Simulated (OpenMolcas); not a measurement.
**Property calculation of AlPH6 (part 1 of 2)**

- system: AlPH6
- method: M06-2X/ANO-S-VDZ, RKS, C-PCM solvent ethylether (OpenMolcas 26.06)

The atoms were displaced at random from an optimised geometry.

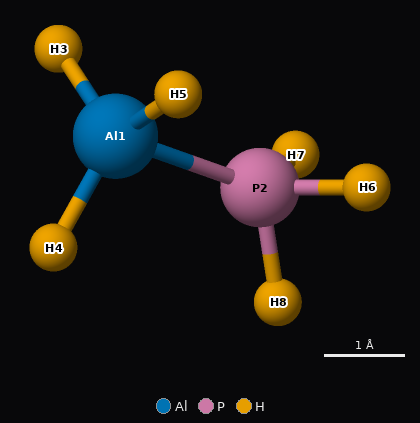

**Figure 1.** The structure (ball-and-stick view, seen at a tilt; atoms are numbered from 1 in the order of the input). Sticks mark near contacts. Bond lengths as drawn: Al–H 1.55 to 1.64 Å, Al–P 2.34 Å and H–P 1.38 to 1.50 Å.

**The input**
```
&gateway
  coord
  8
  angstrom
  Al      -0.460927       0.197550      -1.277319
  P        0.398252      -0.163250       0.868198
  H        0.479089      -0.831251      -2.143695
  H       -1.992459      -0.249315      -1.085885
  H       -0.181327       1.719332      -1.390442
  H        0.817068       0.903102       1.708410
  H        1.430005      -0.948768       1.345740
  H       -0.486502      -0.597479       2.000360
  basis = ANO-S-VDZ
  group = NoSym
  rf-input
  PCM-Model
  Solvent=ethylether
  Conductor
  End of RF-Input

&seward
  medium

&scf
  ksdft = M062X
  prorbitals = 1 1

&localisation
  pipek-mezey
```

Machine: 1 thread of Arm Neoverse V1, 24 GiB of memory available, shared host.

Command:
```bash
export MOLCAS_MEM=1860
pymolcas test.input > test.log
```

**Log**
```
--- Start Module: gateway ---

                                              &GATEWAY

                       available to each process: 1.9 GB of memory, 1 thread

++    Symmetry information:
      ---------------------

                    Character Table for C1

                             E
                    a        1  x, y, xy, Rz, z, xz, Ry, yz, Rx, I
--

++    Basis set information:
      ----------------------

      Basis set label: AL.ANO-S...4S3P.

      Electronic valence basis set:
      ------------------
      Associated Effective Charge  13.000000 au
      Associated Actual Charge     13.000000 au
      Nuclear Model: Point charge

      Shell  nPrim  nBasis  Cartesian Spherical Contaminant
         s      13       4        X
         p      10       3        X

      Basis set label: P.ANO-S...4S3P.

      Electronic valence basis set:
      ------------------
      Associated Effective Charge  15.000000 au
      Associated Actual Charge     15.000000 au
      Nuclear Model: Point charge

      Shell  nPrim  nBasis  Cartesian Spherical Contaminant
         s      13       4        X
         p      10       3        X

      Basis set label: H.ANO-S...2S.

      Electronic valence basis set:
      ------------------
      Associated Effective Charge   1.000000 au
      Associated Actual Charge      1.000000 au
      Nuclear Model: Point charge

      Shell  nPrim  nBasis  Cartesian Spherical Contaminant
         s       7       2        X
--

++    Molecular structure info:
      -------------------------

                    ************************************************
                    **** Cartesian Coordinates / bohr, angstrom ****
                    ************************************************

     Center  Label                x              y              z                     x              y              z
        1      AL1             -0.871026       0.373315      -2.413783             -0.460927       0.197550      -1.277319
        2      P2               0.752587      -0.308498       1.640656              0.398252      -0.163250       0.868198
        3      H3               0.905347      -1.570837      -4.050996              0.479089      -0.831251      -2.143695
        4      H4              -3.765202      -0.471137      -2.052025             -1.992459      -0.249315      -1.085885
        5      H5              -0.342658       3.249067      -2.627555             -0.181327       1.719332      -1.390442
        6      H6               1.544035       1.706615       3.228427              0.817068       0.903102       1.708410
        7      H7               2.702318      -1.792912       2.543080              1.430005      -0.948768       1.345740
        8      H8              -0.919356      -1.129072       3.780133             -0.486502      -0.597479       2.000360

                    ***************************************
                    *    InterNuclear Distances / bohr    *
                    ***************************************

               1 AL1           2 P2            3 H3            4 H4            5 H5            6 H6
    1 AL1      0.000000
    2 P2       4.420347        0.000000
    3 H3       3.100918        5.831959        0.000000
    4 H4       3.036482        5.837188        5.198005        0.000000
    5 H5       2.931692        5.663343        5.178337        5.087726        0.000000
    6 H6       6.280505        2.684788        8.008722        7.798319        6.342814        0.000000
    7 H7       6.483195        2.611379        6.838148        8.043065        7.837658        3.749401
    8 H8       6.373703        2.836563        8.053029        6.522713        7.781975        3.796550

               7 H7            8 H8
    7 H7       0.000000
    8 H8       3.884263        0.000000

                    *******************************************
                    *    InterNuclear Distances / angstrom    *
                    *******************************************

               1 AL1           2 P2            3 H3            4 H4            5 H5            6 H6
    1 AL1      0.000000
    2 P2       2.339147        0.000000
    3 H3       1.640935        3.086140        0.000000
    4 H4       1.606837        3.088907        2.750666        0.000000
    5 H5       1.551384        2.996912        2.740258        2.692309        0.000000
    6 H6       3.323500        1.420729        4.238033        4.126693        3.356473        0.000000
    7 H7       3.430759        1.381882        3.618592        4.256207        4.147510        1.984098
    8 H8       3.372819        1.501045        4.261479        3.451671        4.118044        2.009048

               7 H7            8 H8
    7 H7       0.000000
    8 H8       2.055464        0.000000

                    **************************************
                    *    Valence Bond Angles / degree    *
                    **************************************
                          Atom centers                 Phi
                      6 H6       2 P2       7 H7        90.13
                      6 H6       2 P2       8 H8        86.84
                      7 H7       2 P2       8 H8        90.86
--

            Nuclear Potential Energy             90.13086557 au

--- Stop Module: gateway /rc=_RC_ALL_IS_WELL_ ---

--- Start Module: seward ---

                                              &SEWARD

                       available to each process: 1.9 GB of memory, 1 thread

               SEWARD will generate:
                  Multipole Moment integrals up to order  2
                  Kinetic Energy integrals
                  Nuclear Attraction integrals (point charge)
                  One-Electron Hamiltonian integrals
                  Velocity integrals
                  Reaction Field integrals (PCM)
                  Orbital angular momentum around ( -0.0010   0.0080  -0.2107 )
                  Velocity quadrupole around ( -0.0010   0.0080  -0.2107 )
                  Cholesky decomposed two-electron repulsion integrals
                   - CD Threshold:   1.00E-06

                   Integrals are discarded if absolute value <: 1.00E-40
                   Integral cutoff threshold is set to       <: 1.00E-40

            Nuclear Potential Energy             90.13086557 au

      Basis set specifications :
      Symmetry species         a
      Basis functions           38

--- Stop Module: seward /rc=_RC_ALL_IS_WELL_ ---
--- Module seward spent 1 second ---

--- Start Module: scf ---

                                                &SCF

                       available to each process: 1.9 GB of memory, 1 thread

++    Input section:
      --------------

      Header of the integral files:

      Cartesian coordinates in angstrom:
      -----------------------------------------------------
      No.  Label        X            Y            Z
      -----------------------------------------------------
       1   AL1       -0.46092700   0.19755000  -1.27731900
       2   P2         0.39825200  -0.16325000   0.86819800
       3   H3         0.47908900  -0.83125100  -2.14369500
       4   H4        -1.99245900  -0.24931500  -1.08588500
       5   H5        -0.18132700   1.71933200  -1.39044200
       6   H6         0.81706800   0.90310200   1.70841000
       7   H7         1.43000500  -0.94876800   1.34574000
       8   H8        -0.48650200  -0.59747900   2.00036000
      -----------------------------------------------------
      Nuclear repulsion energy =   90.13086557
--

++    Orbital specifications:
      -----------------------

      Symmetry species               1
                                     a
      Frozen orbitals                0
      Occupied orbitals             17
      Secondary orbitals            21
      Deleted orbitals               0
      Total number of orbitals      38
      Number of basis functions     38
--

      Molecular charge                           0.000

      Polarizable Continuum Model (PCM) activated
      Solvent: ethylether
      Version: Conductor
      Average area for surface element on the cavity boundary: 0.4000 angstrom^2
      Minimum radius for added spheres: 0.2000 angstrom
      Calculation type: equilibrium

      Numerical integration parameters
      --------------------------------
      Radial quadrature type:                         MHL
      Size of radial grid:                            75
      Lebedev angular grid:                           29
      Angular grid pruned with the crowding factor:  3.00E+00
                                 and fading factor:  6.00E+00
      Screening threshold for integral computation:   1.00E-11
      Radial quadrature accuracy:                     1.00E-25
      Maximum batch size:                             128
      AO values are stored on disk
      The same grid will be used for all iterations.

      DFT functional specifications
      -----------------------------
      Using Libxc version: 6.2.2
      Please cite the following reference:
      S. Lehtola, C. Steigemann, M. J.T. Oliveira, and M. A.L. Marques.,  SoftwareX 7, 1–5 (2018) doi:10.1016/j.softx.2017.11.002

      * Minnesota M06-2X hybrid exchange functional
        - Y. Zhao and D. G. Truhlar.,  Theor. Chem. Acc. 120, 215 (2008) doi:10.1007/s00214-007-0310-x
      * Minnesota M06-2X correlation functional
        - Y. Zhao and D. G. Truhlar.,  Theor. Chem. Acc. 120, 215 (2008) doi:10.1007/s00214-007-0310-x

++    Optimization specifications:
      ----------------------------

      SCF Algorithm: LK-Cholesky
      LK screening threshold:                     4.50E-02
      Local-Exchange (LK) algorithm.
       - the density matrix is decomposed
      The actual AO density is used
      Number of density matrices in core                 5
      Maximum number of NDDO SCF iterations            400
      Maximum number of HF SCF iterations              400
      Threshold for SCF energy change             1.00E-09
      Threshold for density matrix                1.00E-04
      Threshold for Fock matrix                   1.50E-04
      Threshold for linear dependence             1.00E-09
      Threshold at which DIIS is turned on        1.50E-01
      Maximum depth in the DIIS procedure                5
      Maximum depth in the BFGS Hessian update          30
      Threshold at which QNR/C2DIIS is turned on  7.50E-02
      Threshold for Norm(delta) (QNR/C2DIIS)      1.00E-03
      All orbitals punched on: SCFORB
--

      Input vectors read from INPORB
      Orbital file label: *Guess orbitals

++ Convergence information
                                   M062X      iterations: Energy and convergence statistics

Iter     Tot. M062X      One-elec.       Two-elec.     Energy      Max Dij or  Max Fij      DNorm      TNorm      AccCon     Time
         Energy          Energy          Energy        Change      Delta Norm                                                in Sec.
   1  -586.985077706  -839.297459702   245.274988218   0.00E+00    3.88E-01*   1.55E-01*    7.76E+00   7.59E+01   None         1.
   2  -587.246776038  -850.612572948   256.328403132  -2.62E-01*   2.07E-01*   7.27E-02*    7.80E+00   7.75E+01   EDIIS        0.
   3  -587.282830210  -844.713861319   250.393637330  -3.61E-02*   7.02E-02*   2.79E-02*    7.90E+00   7.66E+01   EDIIS        0.
   4  -587.303037054  -847.674289065   253.333858232  -2.02E-02*   4.69E-03*   7.56E-03*    7.86E+00   7.70E+01   c2DIIS       0.
   5  -587.305517134  -846.962189665   252.619278752  -2.48E-03*   1.27E-03*   2.22E-04*    7.87E+00   7.69E+01   QNRc2DIIS    0.
   6  -587.305519098  -846.960213887   252.617301011  -1.96E-06*   4.74E-04    7.40E-05     7.87E+00   7.69E+01   QNRc2DIIS    0.
   7  -587.305519239  -846.959732774   252.616819757  -1.41E-07*   5.76E-05    1.30E-05     7.87E+00   7.69E+01   QNRc2DIIS    0.
   8  -587.305519243  -846.960461915   252.617548894  -3.70E-09*   1.67E-05    3.97E-06     7.87E+00   7.69E+01   QNRc2DIIS    0.
   9  -587.305519243  -846.960163980   252.617250959  -3.73E-10    4.43E-06    8.37E-07     7.87E+00   7.69E+01   QNRc2DIIS    0.

       Convergence after   9 Iterations
--

 *****************************************************************************************************************************
 *                                             SCF/KS-DFT Program, Final results                                             *
 *                                                       Final Results                                                       *
 *****************************************************************************************************************************

::    Total KS-DFT energy                            -587.3055192431
      One-electron energy                            -846.9601639802
      Two-electron energy                             252.6172509587
      Nuclear repulsion energy                          7.0373937784
      Kinetic energy (interpolated)                   585.9860692366
      Virial theorem                                    1.0022516747
      Total spin, S(S+1)                                0.0000000000
      Total spin, S                                     0.0000000000
      Max non-diagonal density matrix element           0.0000031891
      Max non-diagonal Fock matrix element              0.0000001450
```

Run time: the OpenMolcas run behind this (8 atoms in its input) took 6.6 s (wall time) on one thread of Arm Neoverse V1. The machine was shared, so the time is rough.
